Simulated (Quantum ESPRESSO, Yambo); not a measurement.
# Excitons of LiBr (Fm-3m): kernels and approximations, part 2 of 4

Wanted: excitons and ε₂ of LiBr (Fm-3m), with cost.

Quantum ESPRESSO 7.5 and Yambo 5.3.0; PBE and many-body steps on it, plane waves. Known limits of the many-body steps: not at the basis limit; no spin-orbit coupling; coarse k mesh; bindings not settled in the k mesh.

So far. Step 4 (Screening and self-energy, 4×4×4 mesh, 104 bands …): The gap on the mesh goes from 4.94 eV to 7.83 eV, a correction of +2.90 eV. Step 5 (Empty states on the mesh, 4×4×4 mesh, 19 bands): On this mesh the gap is 4.938 eV.

### Step 7. Excitons

Light makes an electron and a hole together. The Bethe-Salpeter equation adds their screened attraction and their exchange, in a window of bands around the gap.

This step: Bethe-Salpeter equation on PBE with a scissors shift, plane waves, norm-conserving pseudopotentials.

File bse3.in:

```
optics
bss
bse
em1s
dipoles
rim_cut
RandQpts= 1000000
RandGvec= 1 RL
Chimod= "HARTREE"
BSKmod= "SEX"
BSEmod= "resonant"
BSSmod= "d"
BSENGexx= 20 Ry
BSENGBlk= 4 Ry
% BSEQptR
 1 | 1 |
%
% BSEBands
 8 | 11 |
%
% BEnRange
 0 | 10 | eV
%
% BDmRange
 0.1 | 0.1 | eV
%
BEnSteps= 101
% BLongDir
 1 | 0 | 0 |
%
% BndsRnXs
 7 | 19 |
%
NGsBlkXs= 4 Ry
% LongDrXs
 1 | 1 | 1 |
%
% KfnQP_E
 2.896 | 1.0 | 1.0 |
%
WRbsWF
FFTGvecs= 34 Ry
```

On the command line:

```bash
$ OMP_NUM_THREADS=1 mpirun -n 8 yambo -F bse3.in -J bse3 -C bse3 > bse3.log
```

Output:

```text
 Yambo, version 5.3.0

 [02] CORE Variables Setup
 =========================

  [... cell, symmetries and grids as in the set-up ...]

  [02.05] Energies & Occupations
  ==============================

  [X] === General ===
  [X] Electronic Temperature                        :  0.000000  0.000000 [eV K]
  [X] Bosonic    Temperature                        :  0.000000  0.000000 [eV K]
  [X] Finite Temperature mode                       : no
  [X] El. density                                   :  0.48050E+24 [cm-3]
  [X] Fermi Level                                   :  3.688161 [eV]

  [X] === Gaps and Widths ===
  [X] Conduction Band Min                           :  4.938103 [eV]
  [X] Valence Band Max                              :  0.000000 [eV]
  [X] Filled Bands                                  :  10
  [X] Empty Bands                                   :  11  19
  [X] Direct Gap                                    :  4.938103 [eV]
  [X] Direct Gap localized at k                     :  1
  [X] Indirect Gap                                  :  4.938103 [eV]
  [X] Indirect Gap between kpts                     :  1  1
  [X] Last valence band width                       :  1.136711 [eV]
  [X] 1st conduction band width                     :  3.078078 [eV]

 [03] Transferred momenta grid and indexing
 ==========================================

 [BZ sampling] Q-grid is User defined and/or read from the database

 IBZ Q-points                                      :   8
 BZ  Q-points                                      :   64

 K/Q-points units:
 rlu = crystal or reduced units; cc = cartesian coordinates; iku = interal k-units

 Q [1]          [rlu]:  0.000000  0.000000  0.000000
 Q [2]          [rlu]: -0.97745E-17 -0.97745E-17  0.25000
 Q [3]          [rlu]:  0.19549E-16  0.19549E-16 -0.50000
 Q [4]          [rlu]: -0.12908E-17  0.25000      0.25000
 Q [5]          [rlu]:  0.21767E-16  0.25000      0.50000
 Q [6]          [rlu]:  0.19549E-16  0.25000     -0.25000
 Q [7]          [rlu]:  0.25816E-17 -0.50000     -0.50000
 Q [8]          [rlu]:  0.250000 -0.500000 -0.250000

  [03.01] X + BSE indexes
  =======================

   [03.01.01] Sigma indexes
   ========================

 [04] Coloumb potential Random Integration (RIM)
 ===============================================

  [04.01] RIM initialization
  ==========================

  * Diagonal components only detected *

  8 x (sBL volume)        :  0.110387 [a.u.]
  sBZ random points       :  1000000
  Points outside the sBZ  :   7968281
  RL volume               :  0.883094 [a.u.]
  Integrated volume       :  0.886609 [a.u.]

  [04.02] RIM integrals
  =====================

  Gamma point sphere radius             :  0.087014 [a.u.]
  Points outside the sphere             :   800476
  [Int_sBZ(q=0) 1/q^2]*(Vol_sBZ)^(-1/3) =:  7.776341
                                 should be <:  7.795600

  Summary of Coulomb integrals for non-metallic bands |Q|[au] RIM/Bare

  Q [1] 0.100000E-4 0.997530 * Q [2] 0.261708 1.068455
  Q [4] 0.302194 1.066792 * Q [6] 0.427367 1.029758
  Q [5] 0.501132 1.022667 * Q [3] 0.523415 1.020719
  Q [7] 0.604388 1.017590 * Q [8] 0.675726 1.014588

 [05] External/Internal QP corrections
 =====================================

 [QP_apply] Action to be applied: USER defined scissor

  [05.01]  QP corrections report
  ==============================

  [K+QP] === General ===
  [K+QP] Electronic Temperature                     :  0.000000  0.000000 [eV K]
  [K+QP] Bosonic    Temperature                     :  0.000000  0.000000 [eV K]
  [K+QP] Finite Temperature mode                    : no
  [K+QP] El. density                                :  0.48050E+24 [cm-3]
  [K+QP] Fermi Level                                :  0.000000 [eV]

  [K+QP] === Gaps and Widths ===
  [K+QP] Conduction Band Min                        :  7.834103 [eV]
  [K+QP] Valence Band Max                           :  0.000000 [eV]
  [K+QP] Filled Bands                               :  10
[...]

 [11] Game Over & Game summary
```

The job ended (8 MPI ranks of AMD EPYC 9B14 (Zen 4), shared host).

Numbers from this step:

```
transitions in the window                                      : 192
direct gap of the transition levels                            : 7.834 eV
lowest state                                                   : 6.981 eV
first strong exciton (over a fiftieth of the strongest listed) : 6.981 eV
binding of the lowest state below the direct gap               : 0.8534 eV
Coulomb term of one mesh cell                                  : 0.8946 eV
```

The binding is 0.95 times the screened Coulomb term of one mesh cell (0.89 eV), so it is not shown settled.

The lowest state lies at 6.981 eV, 0.853 eV under the direct gap.

Lines within 3 meV are set at the lowest of them, and the highest group, which the list may cut short, is left out; lines within 3 meV are set at the lowest of them, and the highest group, which the list may cut short, is left out. Exciton lines, with heights relative to the strongest:

| position (eV) | lines merged | strength, relative |
| --- | --- | --- |
| 6.981 | 3 | 54 |
| 7.770 | 3 | 100 |
| 7.963 | 3 | 0.0 |
| 7.983 | 2 | 0.0 |
| 8.240 | 3 | 3.9 |
| 8.259 | 5 | 0.0 |

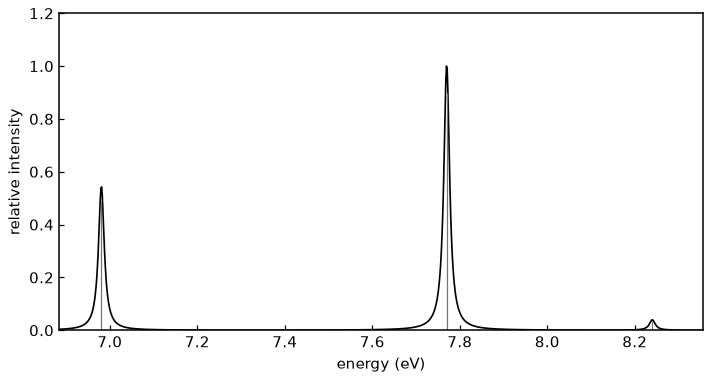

The exciton spectrum, broadened with Lorentzians of width 0.016 eV; bars mark the lines.

The ε₂ has structure finer than the step of the table below, so its rows give means over 0.5 eV, whole bins alone (the curve runs from 0 to 10 eV). Peaks (eV: height): BSE 7.00: 11.1, 7.80: 19.1, 9.20: 15.1; no electron-hole interaction 7.80: 2.34, 9.00: 12.1.

Field along x; broadening 0.1 eV; transition window only. Limits: finite bands, cutoff and mesh; no spin-orbit coupling; coarse k mesh; exciton not shown settled in the k mesh. The ε₂ by photon energy; means over each step:

```csv
photon energy (eV),BSE,no electron-hole interaction
0.5,0.00957,0.00651
1.0,0.0110,0.00729
1.5,0.0128,0.00822
2.0,0.0151,0.00934
2.5,0.0180,0.0107
3.0,0.0220,0.0124
3.5,0.0274,0.0146
4.0,0.0354,0.0174
4.5,0.0476,0.0212
5.0,0.0683,0.0264
5.5,0.109,0.0339
6.0,0.212,0.0458
6.5,0.826,0.0668
7.0,5.64,0.116
7.5,5.62,0.519
8.0,6.71,1.21
8.5,1.09,2.10
9.0,5.54,7.32
9.5,4.18,1.33
```

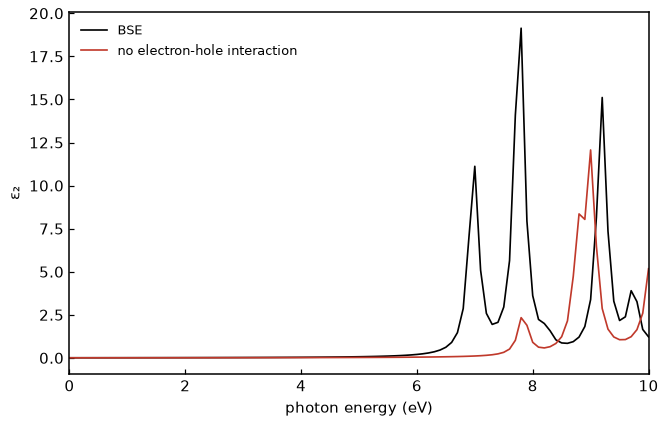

ε₂, plotted against photon energy.

### Step 8. Triplet (no exchange term)

bse4.in, as its differences from bse3.in of step 7:

```diff
@@ -12,3 +12,3 @@
 BSSmod= "d"
-BSENGexx= 20 Ry
+BSENGexx= 1 RL
 BSENGBlk= 4 Ry
```

On the command line:

```bash
$ OMP_NUM_THREADS=1 mpirun -n 8 yambo -F bse4.in -J bse4,bse3_W -C bse4 > bse4.log
```

Output:

```text
 Yambo, version 5.3.0

 [02] CORE Variables Setup
 =========================

  [... cell, symmetries and grids as in the set-up ...]

  [02.05] Energies & Occupations
  ==============================

  [X] === General ===
  [X] Electronic Temperature                        :  0.000000  0.000000 [eV K]
  [X] Bosonic    Temperature                        :  0.000000  0.000000 [eV K]
  [X] Finite Temperature mode                       : no
  [X] El. density                                   :  0.48050E+24 [cm-3]
  [X] Fermi Level                                   :  3.688161 [eV]

  [X] === Gaps and Widths ===
  [X] Conduction Band Min                           :  4.938103 [eV]
  [X] Valence Band Max                              :  0.000000 [eV]
  [X] Filled Bands                                  :  10
  [X] Empty Bands                                   :  11  19
  [X] Direct Gap                                    :  4.938103 [eV]
  [X] Direct Gap localized at k                     :  1
  [X] Indirect Gap                                  :  4.938103 [eV]
  [X] Indirect Gap between kpts                     :  1  1
  [X] Last valence band width                       :  1.136711 [eV]
  [X] 1st conduction band width                     :  3.078078 [eV]

 [03] Transferred momenta grid and indexing
 ==========================================

 IBZ Q-points                                      :   8
 BZ  Q-points                                      :   64

 K/Q-points units:
 rlu = crystal or reduced units; cc = cartesian coordinates; iku = interal k-units

 Q [1]          [rlu]:  0.000000  0.000000  0.000000
 Q [2]          [rlu]: -0.97745E-17 -0.97745E-17  0.25000
 Q [3]          [rlu]:  0.19549E-16  0.19549E-16 -0.50000
[...]

 [11] Game Over & Game summary
[key lines of the parts left out:]
```

The lowest triplet lies at 6.926 eV; without spin-orbit coupling triplets are dark, so no spectrum is read.

### Step 9. Empty states on the mesh, 6×6×6 mesh, 19 bands

This step: Quantum ESPRESSO 7.5; DFT, PBE, plane waves, norm-conserving pseudopotentials.

File pw.in:

```
&control
  calculation = 'nscf'
  prefix = 'x'
  outdir = 'o'
  pseudo_dir = 'pseudo'
/
&system
  ibrav = 0
  nat = 2
  ntyp = 2
  ecutwfc = 76.0
  nbnd = 19
  force_symmorphic = .true.
/
&electrons
  conv_thr = 1e-9
  electron_maxstep = 80
  diago_full_acc = .true.
  diago_thr_init = 5e-6
/
ATOMIC_SPECIES
  Li 6.94 Li.upf
  Br 79.904 Br.upf
CELL_PARAMETERS angstrom
  0.0000000000 2.7506500000 2.7506500000
  2.7506500000 0.0000000000 2.7506500000
  2.7506500000 2.7506500000 0.0000000000
ATOMIC_POSITIONS crystal
  Li 0.0000000000 0.0000000000 0.0000000000
  Br 0.5000000000 0.5000000000 0.5000000000
K_POINTS automatic
  6 6 6 0 0 0
```

On the command line:

```bash
$ OMP_NUM_THREADS=1 mpirun -n 8 pw.x -nk 4 -in pw.in > pw.out
```

Output:

```text
[banner, memory and clock lines left out]
Program PWSCF v.7.5 starts

     Atomic positions and unit cell read from directory:
     o/x.save/

     Message from routine setup:
     using ibrav=0 with symmetry is DISCOURAGED, use correct ibrav instead

     bravais-lattice index     =            0
     lattice parameter (alat)  =       7.3510  a.u.
     unit-cell volume          =     280.8876 (a.u.)^3
     number of atoms/cell      =            2
     number of atomic types    =            2
     number of electrons       =        20.00
[...]
-55.1748 -55.1748 -55.1720 -55.1720 -55.1720 -40.6645  -9.6375   2.7517
     3.6171   3.6171   9.4065  13.2713  13.6636  13.6636  15.2892  15.2892
    16.4360  19.6491  19.6491

          k = 0.2357 0.2357-0.2357 (  3136 PWs)   bands (ev):

   -55.1748 -55.1748 -55.1720 -55.1720 -55.1720 -40.6640  -9.4035   1.3843
     3.4869   3.4869   9.5599  12.2979  12.2979  14.2103  16.9874  17.1771
    17.1771  22.6672  23.3857

          k =-0.3536-0.3536 0.3536 (  3142 PWs)   bands (ev):

     [... further k-points ...]

     highest occupied, lowest unoccupied level (ev):     3.6882    8.6263

     XML data file, pseudopotentials, collected wavefunctions
```

Elapsed: 1.4 s, on 8 MPI ranks; peak memory 0.05 GiB.

This step gave:

```
gap                                                           : 4.938 eV
k of the valence top                                          : 0, 0, 0
k of the conduction bottom                                    : 0, 0, 0
least direct gap                                              : 4.938 eV
k points computed                                             : 16
lowest point of the top converged band, above the valence top : 13.24 eV
```

On this mesh the gap is 4.938 eV.

### Step 10. Conversion and set-up

This step: Yambo 5.3.0; conversion and set-up on PBE, plane waves, norm-conserving pseudopotentials.

On the command line:

```bash
$ (cd o/x.save; p2y > p2y.log; mv SAVE ../..); yambo > setup.log
```

Output:

```text
 Yambo, version 5.3.0

 [02] CORE Variables Setup
 =========================

  [02.01] Unit cells
  ==================

  Cell kind             :  FCC
  Atoms in the cell     :  Li  Br
  number of Li atoms    :  1
  number of Br atoms    :  1

  List of atomic masses
  Mass of Li    :  6.940000
  Mass of Br    :  79.90400

  List of atomic coordinates    : [cc]
  Li1       :  0.000000  0.000000  0.000000  order 1
  Br1       :  5.197975  5.197975  5.197975  order 2

  Alat factors          :  5.197975  5.197975  5.197975 [a.u.]
  Direct lattice volume :  280.8876 [a.u.]
[...]
Q [ 1]         [rlu]:  0.000000  0.000000  0.000000
 Q [ 2]         [rlu]: -0.25020E-16 -0.25020E-16  0.16667
 Q [ 3]         [rlu]: -0.50040E-16 -0.50040E-16  0.33333
[...]
Q [ 8]         [rlu]:  0.65472E-16  0.16667     -0.33333
 Q [ 9]         [rlu]: -0.54711E-17  0.16667     -0.16667
 Q [10]         [rlu]: -0.17211E-17  0.33333      0.33333
     [... 4 further rows ...]
 Q [15]         [rlu]:  0.166667  0.333333 -0.333333
 Q [16]         [rlu]:  0.166667 -0.500000 -0.333333

  [03.01] X indexes
  =================

   [03.01.01] Sigma indexes
   ========================

 [06] Game Over & Game summary
```

[end of part 2 of 4]

[Paths, hosts, dates, memory and timing lines, banners, echoed tables and standing remarks are left out of the program output.]

[Logs are printed without paths, hosts, clocks, repeated set-up lines and the standing remarks that a program may print on its own settings, such as how far it seeks lower states.]

[Runs of the session that timed out or met a known fault of the program may be left out.]

[Hosts, paths, dates, database ids (printed as entryN), source tags and the programs' standing remarks are cut or masked in the printed files.]
